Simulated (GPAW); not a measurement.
# O K edge and coordination

How does the coordination of the absorber show at the O K edge?

Each spectrum comes from a core-hole supercell calculation (GPAW, LDA, excited-electron core hole (neutral cell), supercells with 5.8 to 7.0 Å between holes, Gaussian full width 0.9 eV up to 4 eV, rising linearly to 3.5 eV at 25 eV). Logs are left out.

## (1) The absorbers

| crystal | absorber's surroundings | own zero (eV) | rising edge (eV) | first and strongest maxima up to 24 eV above its own zero, eV (height) |
| --- | --- | --- | --- | --- |
| Sr2MoO4 (I4/mmm) | 1 Mo at 2.12 Å (terminal, site symmetry 4mm) | 525.3 | 526.6 | 2.3 eV (3.23), 4.5 eV (1.71), 11.4 eV (1.04) and 17.6 eV (1.09) |
| SrMoO3 (Pm-3m) | 2 Mo at 2.04 Å (linear, site symmetry 4/mmm) | 525.9 | 525.9 | 0.4 eV (0.94), 3.6 eV (2.55), 10.3 eV (1.44) and 16.8 eV (1.03) |

The rising edge is the photon energy at which the scaled intensity first reaches 0.6 (total-energy differences, less 8.8 eV, the free-atom term for the hole's spin); it carries a common error. In the free atom LDA prices this hole about 4 eV below PBE, which is itself good to a few eV.

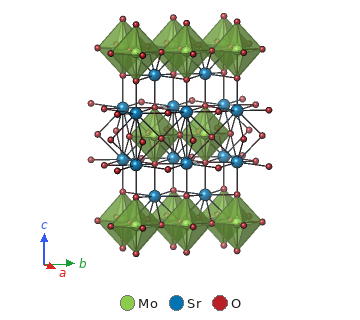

Sr2MoO4 (I4/mmm) (molybdenum green, strontium blue, oxygen red). 1×2×1 conventional cells are drawn. Some periodic images of atoms are drawn too.

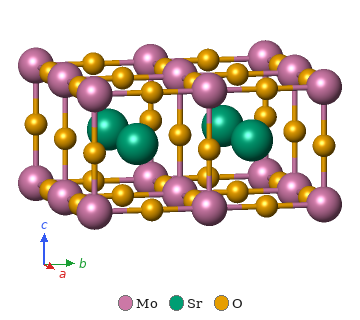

SrMoO3 (Pm-3m) (molybdenum pink, strontium teal, oxygen orange). 2×2×1 cells are drawn. Some periodic images of atoms are drawn too.

## (2) The spectra

Energy from 525.3 eV, the lowest zero; each curve has a mean of 1 over its first 20 eV:

```csv
E (eV),Sr2MoO4,SrMoO3
-2.0,0.00,0.00
-0.5,0.02,0.00
1.0,0.35,0.93
2.5,3.11,0.64
4.0,1.40,2.48
5.5,1.45,1.82
7.0,0.78,0.48
8.5,0.64,0.86
10.0,0.70,1.25
11.5,1.04,1.32
13.0,0.70,0.62
14.5,0.52,0.41
16.0,0.76,0.79
17.5,1.09,1.02
19.0,0.88,0.80
20.5,0.70,0.53
22.0,0.65,0.42
23.5,0.60,0.46
25.0,0.64,0.63
26.5,0.84,0.84
28.0,1.06,1.05
29.5,1.13,1.22
31.0,0.98,1.26
```

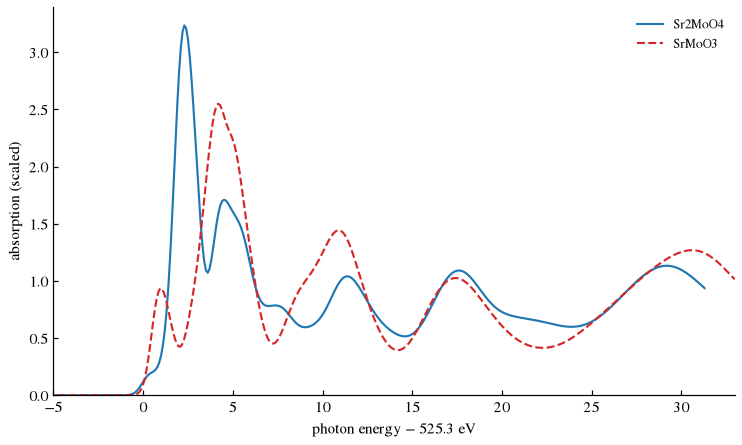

The O K edges.

## (3) Reading

After the best relative shift (up to 4 eV allowed) the shapes differ by 46 % r.m.s. (of the curve's own r.m.s. level). Between 0 and 20 eV on the axis shown, they part most near 2.2 eV, where Sr2MoO4 (I4/mmm) is higher by 2.7. The rising edges span 0.7 eV, lowest for SrMoO3 (Pm-3m). A K edge sees empty p states; the first features are O p mixed into the empty d states of the Mo neighbours, and the broad ones above probably into the cations' higher empty bands.

 Lifetime broadening is put in by hand, and intensities beyond about 20 eV depend on it. Meshes are coarse enough for small ripples in Sr2MoO4 (I4/mmm). No gap over 0.35 eV is found on the unit cell's mesh (right for a metal, a fault of the functional for a small-gap or correlated insulator) in Sr2MoO4 (I4/mmm) and SrMoO3 (Pm-3m). Some cells keep the holes under 6.5 Å apart, so shapes are probably not fully converged. Sr2MoO4 (I4/mmm) has several inequivalent sites of the absorber; only the listed one is shown, while a measurement adds them all. The structures are entries of the Materials Project (computed), used as given.

Wall times in the study that this comes from, which may hold more runs than are used here (GPAW, LDA, cutoff 500 eV), all on 4 MPI ranks of Arm Neoverse V2, shared host:

| run | formula | atoms | k-mesh | spectrum's k-mesh | empty bands | core hole | wall time |
| --- | --- | --- | --- | --- | --- | --- | --- |
| SCF | SrMoO3 | 5 | 6×6×6 | – | – | – | 12 s |
| SCF | SrMoO3 | 10 | 6×6×6 | – | – | – | 49 s |
| core-level spectrum | SrMoO3 | 10 | 6×6×6 | 8×8×8 | 94 | XCH | 3.4 min |
| SCF | Sr2MoO4 | 7 | 9×9×9 | – | – | – | 83 s |
| SCF | Sr2MoO4 | 28 | 3×2×2 | – | – | – | 1.7 min |
| core-level spectrum | Sr2MoO4 | 28 | 3×2×2 | 3×3×3 | 256 | XCH | 9.7 min |

[Logs are printed without paths, hosts, clocks, repeated set-up lines and the standing remarks that a program may print on its own settings, such as how far it seeks lower states.]

[Hosts, paths, dates, database ids (printed as entryN), source tags and the programs' standing remarks are cut or masked in the printed files.]
